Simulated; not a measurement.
## Charge state −1 of V_Si-N_C in SiC (F-43m)

How does the lattice of SiC (F-43m) respond to V_Si-N_C at charge −1, and which states lie at the filling edge? The model is a cell of 54 host atoms with 1 site emptied and N put on another atom's site.

Program: an electronic-structure code. Level of theory: plane-wave PAW DFT, r2SCAN; relaxation and single points of a defect supercell at fixed charge in a uniform background. Results are calculated unless marked as measured.

## (1) The starting structure

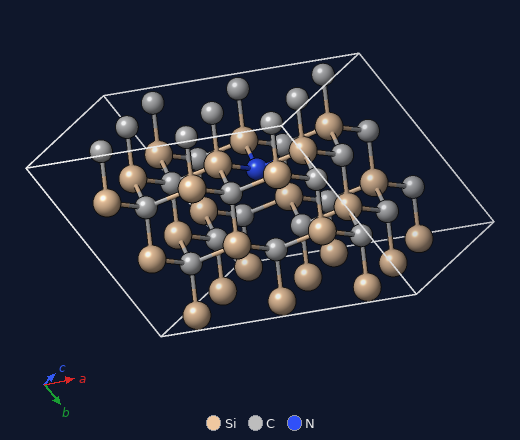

Start, viewed from a free direction; silicon light orange, carbon light grey, nitrogen blue.

The cell holds 53 atoms: 26 Si, 26 C and 1 N. Its edges and angles: a = 9.242 Å, b = 9.242 Å, c = 9.242 Å, α = 60.0°, β = 60.0°, γ = 60.0°. It derives from SiC (space group F-43m). Nearest the centre at fractional (0.375, 0.542, 0.708): N30 at 0.94 Å, Si29 at 2.37 Å, Si25 at 2.37 Å, Si46 at 2.37 Å, C34 at 2.37 Å, C18 at 2.37 Å, C35 at 2.37 Å, C28 at 3.22 Å. The cell carries charge −1.

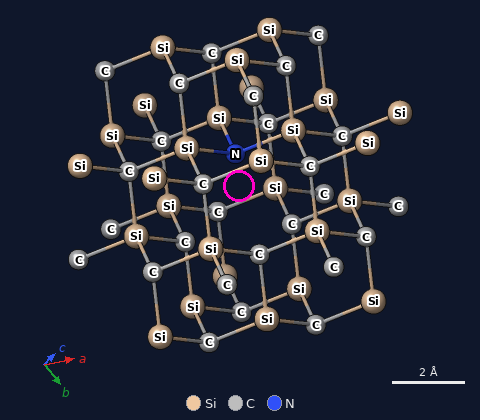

The atoms within 5 Å of the centre. A ring marks the centre wherever it is empty.

As a file:

```xyz
53
Lattice="0.0000 6.5349 6.5349 6.5349 0.0000 6.5349 6.5349 6.5349 0.0000" Properties=species:S:1:pos:R:3 pbc="T T T"
Si    0.0000    0.0000    0.0000
C     1.0891    1.0891    1.0891
Si    2.1783    2.1783    0.0000
C     3.2674    3.2674    1.0891
Si    4.3566    4.3566    0.0000
C     5.4457    5.4457    1.0891
Si    2.1783    0.0000    2.1783
C     3.2674    1.0891    3.2674
Si    4.3566    2.1783    2.1783
C     5.4457    3.2674    3.2674
Si    6.5349    4.3566    2.1783
C     7.6240    5.4457    3.2674
Si    4.3566    0.0000    4.3566
C     5.4457    1.0891    5.4457
Si    6.5349    2.1783    4.3566
C     7.6240    3.2674    5.4457
Si    8.7132    4.3566    4.3566
C     9.8023    5.4457    5.4457
Si    0.0000    2.1783    2.1783
C     1.0891    3.2674    3.2674
Si    2.1783    4.3566    2.1783
C     3.2674    5.4457    3.2674
Si    4.3566    6.5349    2.1783
C     5.4457    7.6240    3.2674
Si    2.1783    2.1783    4.3566
C     3.2674    3.2674    5.4457
Si    4.3566    4.3566    4.3566
C     5.4457    5.4457    5.4457
Si    6.5349    6.5349    4.3566
N     7.6240    7.6240    5.4457
Si    4.3566    2.1783    6.5349
C     5.4457    3.2674    7.6240
Si    6.5349    4.3566    6.5349
C     7.6240    5.4457    7.6240
C     9.8023    7.6240    7.6240
Si    0.0000    4.3566    4.3566
C     1.0891    5.4457    5.4457
Si    2.1783    6.5349    4.3566
C     3.2674    7.6240    5.4457
Si    4.3566    8.7132    4.3566
C     5.4457    9.8023    5.4457
Si    2.1783    4.3566    6.5349
C     3.2674    5.4457    7.6240
Si    4.3566    6.5349    6.5349
C     5.4457    7.6240    7.6240
Si    6.5349    8.7132    6.5349
C     7.6240    9.8023    7.6240
Si    4.3566    4.3566    8.7132
C     5.4457    5.4457    9.8023
Si    6.5349    6.5349    8.7132
C     7.6240    7.6240    9.8023
Si    8.7132    8.7132    8.7132
C     9.8023    9.8023    9.8023
```

Screening for the image-charge correction: ε∞ = 7.06, ε0 = 10.43, computed on the host (DFPT, PBEsol, on the r2SCAN cell), and a cell off the functional's own equilibrium shifts the ionic part.

The cell's shortest repeat is 9.2 Å.

The total moment is held at 2 μB.

## (2) Geometry, r2SCAN

Each atom starts 0.05 Å or so off its site in a random direction: a symmetric start keeps its symmetry, and would miss off-centre moves and Jahn–Teller distortions. Forces are taken on a 2×2×2 shifted mesh. The cell holds 1 electron more than the neutral one, with a uniform background that keeps it neutral on the whole. The moment is locked at 2 μB to get this spin state; other moments, where tried, are runs of their own.

qm1_M2.relax/input.yaml

```yaml
crystal:
  lattice:
    - [0.0, 2.17829624, 2.17829624]
    - [2.17829624, 0.0, 2.17829624]
    - [2.17829624, 2.17829624, 0.0]
  atoms:
    - { symbol: Si, position: [0.0, 0.0, 0.0] }
    - { symbol: C, position: [0.25, 0.25, 0.25] }
  supercell: [3, 3, 3]
  defects: [{ vacancy: 34 }, { substitution: { at: 29, symbol: "N" } }]
total_charge: -1
basis:
  ecutwfc: 500
  xc_grid: 2
hamiltonian:
  xc: r2scan
  pseudopotentials: { kind: paw, paw: { folder: soft_1 } }
kpoints:
  mp_grid: { grid: [2, 2, 2], shift: [0.5, 0.5, 0.5] }
magnetization:
  spin_polarized: true
  initial_magnetization: 2
  spin_locking: { lock_magnetization: hard }
scf:
  occupations: { method: fixed }
  max_iter: 60
output:
  forces: true
  charged_corrections:
    epsilon: 7.06
    static_epsilon: 10.43
    defect_position: [0.375, 0.541667, 0.708333]
relax:
  f_tol: 0.02
  max_steps: 80
  random_displacement: { amplitude: 0.05, seed: 2017 }
checkpoint:
  write: "../qm1_M2.relax.run"
  compress: false
  write_wavefunctions: true
  write_every: 100000
```

Started as:

```
> dft run input.yaml --threads 4 --pin off --max-ram 7536MiB --backend cpu --events-out ev --progress --plain --runs-dir out
```

Numbers of over 12 decimals in the logs are rounded to 6 here.

Output:

```text
[... repeated set-up lines and file paths are left out, and long positions are rounded to six places ...]
Warning: This run holds its total moment fixed (magnetization.spin_locking.lock_magnetization: hard) and mixes its density by anderson or broyden (scf.mixing.algorithm, typed or taken by auto). [...]
Engine: dft, aarch64-unknown-linux-gnu
Pseudopotentials: kind: paw
Pseudopotential: Si, paw, valence charge 4, recommended cutoff 500 eV (meta_gga), soft_1/Si.paw
Pseudopotential: C, paw, valence charge 4, recommended cutoff 500 eV (meta_gga), soft_1/C.paw
Pseudopotential: N, paw, valence charge 5, recommended cutoff 500 eV (meta_gga), soft_1/N.paw
Functional definition: r2SCAN
  parameter k0 = 0.174
  parameter k1 = 0.065
  parameter a1 = 4.9479
  exchange = r2scan_x(k0 = k0, k1 = k1, a1 = a1)
  correlation = r2scan_c
Crystal: 53 atoms, lattice volume = 558.142 Å³
Basis set: ecut = 500 eV, 14163 PW (Γ), exchange–correlation on 144×144×144 points (8 copies of the dense FFT grid, shifted against one another)
Bands: 161, of which v1, the nominal top of the filled ones, is band 107 counted from 1 (106 counted from 0)
Symmetry: 1 space group operations
k-points: 4 of 8 (time reversal used)
Non-local potential: Si, projectors of the file, l = 0: 2, l = 1: 2, l = 2: 1
Non-local potential: C, projectors of the file, l = 0: 2, l = 1: 2, l = 2: 1
Non-local potential: N, projectors of the file, l = 0: 2, l = 1: 2, l = 2: 1
PAW form: soft (Blöchl's): semilocal exchange-correlation on the pseudo side does not see the compensation charge
PAW frozen core: Si, regenerated for the run's functional (the file was generated under x = pbe(κ = 0.804, μ = 0.219515), c = pbe(β = 0.066725))
PAW frozen core: C, regenerated for the run's functional (the file was generated under x = pbe(κ = 0.804, μ = 0.219515), c = pbe(β = 0.066725))
PAW frozen core: N, regenerated for the run's functional (the file was generated under x = pbe(κ = 0.804, μ = 0.219515), c = pbe(β = 0.066725))
PAW one-centre angular grid: Si, 302 points (default); XC on 160 Gauss nodes
PAW one-centre angular grid: C, 302 points (default); XC on 219 of its mesh's 2255 points in the sphere
PAW one-centre angular grid: N, 302 points (default); XC on 160 Gauss nodes
Initial density: superposition of atomic densities (chi_scale 0.1, normalization cell, long waves kept (reshape's long-wave potential 0.26 eV rms))
Starting moments: Σ|m| = 2 μB on 53 of 53 sites
Initial wavefunctions: pseudopotential atomic-orbital guess
Functional: x = r2scan, c = r2scan; τ floored in thin density (d = 2e-4 eV/Å³)
SCF iter   1: F=—  HF=-23577.252682 eV  |F-HF|=—  |Δ(HF+E_count)|=         —  Δρ=7.21e-2 (↑7.11e-2 ↓7.21e-2)  dr2=1.47e2  dr2_τ=3.65e0  dr2_m=5.22e-1  M=2.000 μB ∫|m|=2.023 μB  β_m=1.20  ethr=3.10e-3  ⟨swp⟩=5.0  Hψ=4494  notcnv=0  defer=400
preconditioner: auto → Resta (q_TF=auto, 2.325 Å⁻¹)  ε∞=3.9  [insulator: Δε(μ)=0.156 eV  Ē_g=13.474 eV  n_scr=112 (ndim 8)  ℏωp=23.0 eV  f_vac=0.000  ε∞_Penn≈3.9]
spin=Collinear: Resta preconditioning applied to the charge; magnetization (m = ρ↑ − ρ↓) channel mixes plain (no charge-response kernel on spin).
SCF iter   2: F=—  HF=-23549.748066 eV  |F-HF|=—  |Δ(HF+E_count)|=    2.75e1  Δρ=4.14e-2 (↑4.14e-2 ↓4.13e-2)  dr2=4.56e1  dr2_τ=2.32e-1  dr2_m=1.62e-1  M=2.000 μB ∫|m|=2.254 μB  β_m=1.20  ethr=3.10e-3  ⟨swp⟩=3.0  Hψ=2272  notcnv=0  defer=412  κ⁻¹=1.0e0(r=1)
SCF iter   3: F=—  HF=-23541.821468 eV  |F-HF|=—  |Δ(HF+E_count)|=    7.93e0  Δρ=1.78e-2 (↑1.78e-2 ↓1.75e-2)  dr2=5.47e0  dr2_τ=3.56e-2  dr2_m=2.83e-2  M=2.000 μB ∫|m|=2.408 μB  β_m=1.20  ethr=3.10e-3  ⟨swp⟩=3.0  Hψ=2239  notcnv=0  defer=404  κ⁻¹=9.3e-2(r=2)
SCF iter   4: F=—  HF=-23542.127233 eV  |F-HF|=—  |Δ(HF+E_count)|=   3.06e-1  Δρ=1.07e-2 (↑1.07e-2 ↓1.04e-2)  dr2=1.41e0  dr2_τ=8.46e-3  dr2_m=3.65e-3  M=2.000 μB ∫|m|=2.313 μB  β_m=1.20  ethr=2.56e-3  ⟨swp⟩=2.5  Hψ=1875  notcnv=0  defer=411  κ⁻¹=8.9e-3(r=3)
SCF iter   5: F=—  HF=-23542.341181 eV  |F-HF|=—  |Δ(HF+E_count)|=   2.14e-1  Δρ=4.90e-3 (↑4.72e-3 ↓4.90e-3)  dr2=3.01e-1  dr2_τ=2.71e-3  dr2_m=2.17e-3  M=2.000 μB ∫|m|=2.255 μB  β_m=1.20  ethr=6.61e-4  ⟨swp⟩=2.0  Hψ=1040  notcnv=0  defer=416  κ⁻¹=2.3e-3(r=4)
SCF iter   6: F=—  HF=-23542.398822 eV  |F-HF|=—  |Δ(HF+E_count)|=   5.76e-2  Δρ=9.68e-4 (↑9.68e-4 ↓8.62e-4)  dr2=1.16e-2  dr2_τ=1.16e-4  dr2_m=5.89e-4  M=2.000 μB ∫|m|=2.256 μB  β_m=1.20  ethr=1.40e-4  ⟨swp⟩=2.6  Hψ=1783  notcnv=0  defer=416  κ⁻¹=3.3e-4(r=5)
SCF iter   7: F=—  HF=-23542.402286 eV  |F-HF|=—  |Δ(HF+E_count)|=   3.46e-3  Δρ=5.98e-4 (↑5.91e-4 ↓5.98e-4)  dr2=4.58e-3  dr2_τ=3.61e-5  dr2_m=1.45e-5  M=2.000 μB ∫|m|=2.259 μB  β_m=1.20  ethr=5.43e-6  ⟨swp⟩=2.9  Hψ=1691  notcnv=0  defer=416  κ⁻¹=1.9e-5(r=6)
SCF iter   8: F=—  HF=-23542.403273 eV  |F-HF|=—  |Δ(HF+E_count)|=   9.87e-4  Δρ=2.34e-4 (↑2.34e-4 ↓2.31e-4)  dr2=6.25e-4  dr2_τ=7.26e-6  dr2_m=2.41e-5  M=2.000 μB ∫|m|=2.260 μB  β_m=1.20  ethr=2.14e-6  ⟨swp⟩=2.0  Hψ=2065  notcnv=0  defer=416  κ⁻¹=3.1e-6(r=7)
SCF iter   9: F=—  HF=-23542.403606 eV  |F-HF|=—  |Δ(HF+E_count)|=   3.33e-4  Δρ=8.74e-5 (↑8.74e-5 ↓8.73e-5)  dr2=1.32e-4  dr2_τ=9.58e-7  dr2_m=1.38e-6  M=2.000 μB ∫|m|=2.257 μB  β_m=1.20  ethr=2.92e-7  ⟨swp⟩=2.0  Hψ=1769  notcnv=0  defer=416  κ⁻¹=1.4e-6(r=8)
SCF iter  10: F=—  HF=-23542.403655 eV  |F-HF|=—  |Δ(HF+E_count)|=   4.92e-5  Δρ=3.29e-5 (↑3.08e-5 ↓3.29e-5)  dr2=1.49e-5  dr2_τ=2.07e-7  dr2_m=9.52e-7  M=2.000 μB ∫|m|=2.257 μB  β_m=1.20  ethr=6.15e-8  ⟨swp⟩=2.0  Hψ=1678  notcnv=0  defer=416  κ⁻¹=7.1e-7(r=8)
SCF iter  11: F=-23542.403659 eV  HF=-23542.403661 eV  |F-HF|=1.69e-6  |Δ(HF+E_count)|=   5.76e-6  Δρ=2.03e-5 (↑1.85e-5 ↓2.03e-5)  dr2=6.98e-6  dr2_τ=3.33e-8  dr2_m=1.06e-7  M=2.000 μB ∫|m|=2.257 μB  ethr=4.67e-9  ⟨swp⟩=4.0  Hψ=3445  notcnv=0
SCF 1 converged in 11 iterations: F = -23542.403659 eV  dr2 = 6.98e-6
  greatest PAW one-centre occupation: 0.800 electrons in one spin orbital (limit 2), on the N atom at site 29 (counted from 0), in its partial waves of l = 0
relax step   1: F+E_penalty+E_count = -23542.40365881 eV  Δ(F+E_penalty+E_count) = +0.000e0 eV  max|allowed force component| = 2.602e0 eV/Å  Δτ_max = 0.0000 Å  (11 SCF iters, dr2 threshold 1.00e-5 eV, accepted)
[... the SCF cycles and remarks between the steps are left out from here to the last step ...]
relax step   2: F+E_penalty+E_count = -23544.78261881 eV  Δ(F+E_penalty+E_count) = -2.379e0 eV  max|allowed force component| = 1.677e0 eV/Å  Δτ_max = 0.1582 Å  (8 SCF iters, dr2 threshold 1.00e-4 eV, accepted)
[...]
SCF iter   3: F=—  HF=-23545.546826 eV  |F-HF|=—  |Δ(HF+E_count)|=   1.22e-4  Δρ=6.87e-5 (↑6.87e-5 ↓6.75e-5)  dr2=1.29e-4  dr2_τ=1.38e-7  dr2_m=5.00e-7  M=2.000 μB ∫|m|=2.235 μB  β_m=1.20  ethr=2.40e-7  ⟨swp⟩=2.0  Hψ=1577  notcnv=0  defer=376  κ⁻¹=1.7e-1(r=2)
SCF iter   4: F=—  HF=-23545.546804 eV  |F-HF|=—  |Δ(HF+E_count)|=   2.18e-5  Δρ=2.29e-5 (↑2.29e-5 ↓1.79e-5)  dr2=7.41e-6  dr2_τ=4.65e-8  dr2_m=2.66e-7  M=2.000 μB ∫|m|=2.235 μB  β_m=1.20  ethr=6.03e-8  ⟨swp⟩=2.0  Hψ=1579  notcnv=0  defer=376  κ⁻¹=9.5e-3(r=3)
SCF iter   5: F=—  HF=-23545.546570 eV  |F-HF|=—  |Δ(HF+E_count)|=   2.34e-4  Δρ=1.13e-5 (↑1.12e-5 ↓1.13e-5)  dr2=2.19e-6  dr2_τ=8.34e-9  dr2_m=2.48e-8  M=2.000 μB ∫|m|=2.235 μB  β_m=1.20  ethr=3.46e-9  ⟨swp⟩=2.0  Hψ=1701  notcnv=0  defer=376  κ⁻¹=2.0e-3(r=4)
SCF iter   6: F=—  HF=-23545.546570 eV  |F-HF|=—  |Δ(HF+E_count)|=   2.35e-7  Δρ=6.76e-6 (↑5.01e-6 ↓6.76e-6)  dr2=5.92e-7  dr2_τ=2.75e-9  dr2_m=1.37e-8  M=2.000 μB ∫|m|=2.235 μB  β_m=1.20  ethr=1.02e-9  ⟨swp⟩=2.4  Hψ=1639  notcnv=0  defer=376  κ⁻¹=4.4e-4(r=5)
SCF iter   7: F=—  HF=-23545.546570 eV  |F-HF|=—  |Δ(HF+E_count)|=   2.05e-7  Δρ=2.17e-6 (↑1.81e-6 ↓2.17e-6)  dr2=7.46e-8  dr2_τ=6.39e-10  dr2_m=2.94e-9  M=2.000 μB ∫|m|=2.235 μB  β_m=1.20  ethr=4.67e-11  ⟨swp⟩=3.0  Hψ=4381  notcnv=0  κ⁻¹=7.9e-5(r=6)
SCF iter   8: F=-23545.546570 eV  HF=-23545.546570 eV  |F-HF|=6.90e-9  |Δ(HF+E_count)|=   2.10e-8  Δρ=1.47e-6 (↑1.12e-6 ↓1.47e-6)  dr2=3.99e-8  dr2_τ=1.56e-10  dr2_m=6.77e-10  M=2.000 μB ∫|m|=2.235 μB  ethr=3.49e-11  ⟨swp⟩=4.0  Hψ=2967  notcnv=0
SCF 6 converged in 8 iterations: F = -23545.546570 eV  dr2 = 3.99e-8
relax step   6: F+E_penalty+E_count = -23545.54657047 eV  Δ(F+E_penalty+E_count) = -7.236e-4 eV  max|allowed force component| = 6.211e-3 eV/Å  Δτ_max = 0.0074 Å  (8 SCF iters, accepted)
NSCF: frozen V_eff on 4 k-points
the band table was solved once a step of the walk had ended and its energy, with any forces and stress, was formed, with the checks that follow a solve (7660 applications of the Hamiltonian). They found nothing against the state; [...]
iter 1 solved again at ethr=1.86e-11 eV; its pass at ethr=3.10e-3 eV (dr2=3.97e-8 eV) is discarded
SCF iter   1: F=—  HF=-23545.546570 eV  |F-HF|=—  |Δ(HF+E_count)|=         —  Δρ=1.47e-6 (↑1.12e-6 ↓1.47e-6)  dr2=3.97e-8  dr2_τ=1.56e-10  dr2_m=6.77e-10  M=2.000 μB ∫|m|=2.235 μB  β_m=1.20  ethr=1.86e-11  ⟨swp⟩=1.0  Hψ=3600  notcnv=0
SCF iter   2: F=-23545.546570 eV  HF=-23545.546570 eV  |F-HF|=1.96e-9  |Δ(HF+E_count)|=   4.13e-9  Δρ=9.97e-7 (↑8.63e-7 ↓9.97e-7)  dr2=2.06e-8  dr2_τ=6.99e-11  dr2_m=9.98e-11  M=2.000 μB ∫|m|=2.235 μB  ethr=1.86e-11  ⟨swp⟩=3.2  Hψ=2845  notcnv=0
SCF 7 converged in 2 iterations: F = -23545.546570 eV  dr2 = 2.06e-8
NSCF: frozen V_eff on 4 k-points
the band table was solved once a step of the walk had ended and its energy, with any forces and stress, was formed, with the checks that follow a solve (4868 applications of the Hamiltonian). They found nothing against the state; [...]
SCF converged after 2 iterations
Stability not checked: this state was not tested for a lower state beside it, because the mixer in use, unlike msr1, does not test its closes by its own steps (another_mixer; see scf.mixing.algorithm and scf.lower_state_search)
Magnetization: 2.0000 μB (108.0000 up, 106.0000 down)
Absolute magnetization: 2.2399 μB (∫|ρ↑−ρ↓|, with the PAW one-centre terms)
Spin contamination: 0.0255 ħ² per cell (⟨S²⟩ above its minimum at these occupations)
Per-site moments (μB) at R_I (Å): [(-5.75421800478594e-5, 0.777149), (0.00125431, 0.778854), (-0.000106545, 0.777236), [... 50 left out ...]
Free energy (F): -23545.546570 eV
Harris-Foulkes:  -23545.546570 eV  (|F-HF|=1.96e-9)
Internal energy: -23545.546570 eV  (E = F + TS)
E sigma→0 (E₀):  -23545.546570 eV
Fermi energy:    9.665532 (↑ 9.554604, ↓ 9.665532) eV
--- Per-component energies (eV) ---
  E_band       = 596.847213
  E_kinetic    = 3617.155933
  E_local      = -2873.610637  (includes V_loc(G=0)·N_el)
  E_nonlocal   = 1182.236992
  E_hartree    = 972.227721
  E_xc         = -2703.088844
  E_vxc        = -3155.738536  (∫ρ·V_xc dr)
  E_paw        = -16248.459870  (= ΣΔE_a)
  E_vpaw       = -265.715992  (= ΣTr[D̂ρ^β])
  E_aug_tail   = 0.000365  (compensation charges beyond the density's cutoff)
  E_vtau       = 148.063902  (kinetic-family band-sum trace: ∫τ·v_τ [+ j·A + Jᵃ·Aᵃ] dr)
  E_ewald      = -7489.347284
  E_core_change = -2.660946  (= ΣΔE_core)
  E_smearing   = -0.000000  (= −TS)
  E_closure    = 0.000000  (closes the sum)
  E_deformation_potential = -17.605058  (in the stress; not in F)
  Σ components = -23545.546570   (vs F -23545.546570, Δ=0.00e0)
--- Forces (eV/Å), atoms counted from 1 ---
  atom   1  Si     0.00314189     0.00167354    -0.00050391
  atom   2  C      0.00001851     0.00117835    -0.00006573
  [... 10 atoms left out ...]
  atom  13  Si     0.00575162     0.00531418    -0.00400550
  [... 4 atoms left out ...]
  atom  18  C      0.00063026    -0.00118267    -0.00183874
  [... 6 atoms left out ...]
  atom  25  Si    -0.00166145    -0.00019270    -0.00166532
  [... 3 atoms left out ...]
  atom  29  Si    -0.00076062     0.00400548    -0.00035542
  atom  30  N     -0.00011757    -0.00170557    -0.00060520
  atom  31  Si     0.00368286     0.00149186    -0.00315487
  [... 2 atoms left out ...]
  atom  34  C     -0.00290216    -0.00124046    -0.00075001
  atom  35  C      0.00016476     0.00129051    -0.00013636
  [... 10 atoms left out ...]
  atom  46  Si    -0.00116601    -0.00052741    -0.00114506
  [... 5 atoms left out ...]
  atom  52  Si    -0.00295372     0.00102579     0.00475686
  [... 1 atom left out ...]
  max |Σ_I F_I| component: 2.80e-3 eV/Å
--- Charged-cell corrections in eV (Makov–Payne, q = -1.000 e, ε = 10.430) ---
  F (periodic)     = -23545.546570  (uncorrected; the corrections below are reported, never added to it)
  E_corr1          = +0.242156  (monopole, q²α_M/2εL)
  F Makov-Payne    = -23545.304414  (F + E_corr1; no measured alignment; for a localised charge, not one spread in a band: unchecked)
  no potential alignment in this run, which stands beside a crystal: run the host's input off dft write-host-input, and read the two finished runs by dft place-levels (neither reads a slab, a wire or a sheet, whose cell leaves a vacuum)
--- Band table (eV; the first three rows and the last of 8) ---
  k-point 0 ↑: bands = ["-7.8170", "-6.8118", "-5.8876", "-5.3205", [... 153 left out ...] "17.8802", "17.9487", "17.9538", "18.0699"]
  k-point 1 ↑: bands = ["-7.7733", "-6.6117", "-6.2225", "-5.8797", [... 153 left out ...] "17.6179", "17.6488", "17.7939", "17.8650"]
  [... further k-points left out ...]
--- Relaxed structure (6 steps of the walk, 6 accepted, 0 SCFs on fresh bases) ---
  F+E_penalty+E_count = -23545.54657047 eV   max|allowed force component| = 6.211e-3 eV/Å
  atoms:
    - { symbol: Si, position: [0.000785, -0.000108, -0.001056] }
    - { symbol: C, position: [0.083903, 0.083312, 0.082892] }
    [... 10 atoms left out ...]
    - { symbol: Si, position: [0.003009, 0.667742, -0.003646] }
    [... 4 atoms left out ...]
    - { symbol: C, position: [0.064114, 0.758487, 0.755147] }
    [... 6 atoms left out ...]
    - { symbol: Si, position: [0.337074, 0.333049, -0.006611] }
    [... 3 atoms left out ...]
    - { symbol: Si, position: [0.337104, 0.332704, 0.669576] }
    - { symbol: N, position: [0.426798, 0.387527, 0.759270] }
    - { symbol: Si, position: [0.333614, 0.667884, -0.004658] }
    [... 2 atoms left out ...]
    - { symbol: C, position: [0.422670, 0.758484, 0.396598] }
    - { symbol: C, position: [0.422039, 0.757941, 0.754518] }
    [... 10 atoms left out ...]
    - { symbol: Si, position: [0.660917, 0.333045, 0.669550] }
    [... 5 atoms left out ...]
    - { symbol: Si, position: [0.662859, 0.667879, 0.666097] }
    [... 1 atom left out ...]
```

It took 4.6 min on 4 threads of Arm Neoverse V2, shared host; peak memory 3.2 GiB.

(Part 1 of 2 ends here.)

[Logs are printed without paths, hosts, clocks, repeated set-up lines and the standing remarks that a program may print on its own settings, such as how far it seeks lower states.]

[Hosts, paths, dates, database ids (printed as entryN), source tags and the programs' standing remarks are cut or masked in the printed files.]

[A defect's name tells the site on which it was built; relaxed atoms can leave that site.]

[For some hosts the program warned that the k-mesh of the response run may be too coarse for force constants and the static dielectric constant; such warnings are not shown here.]
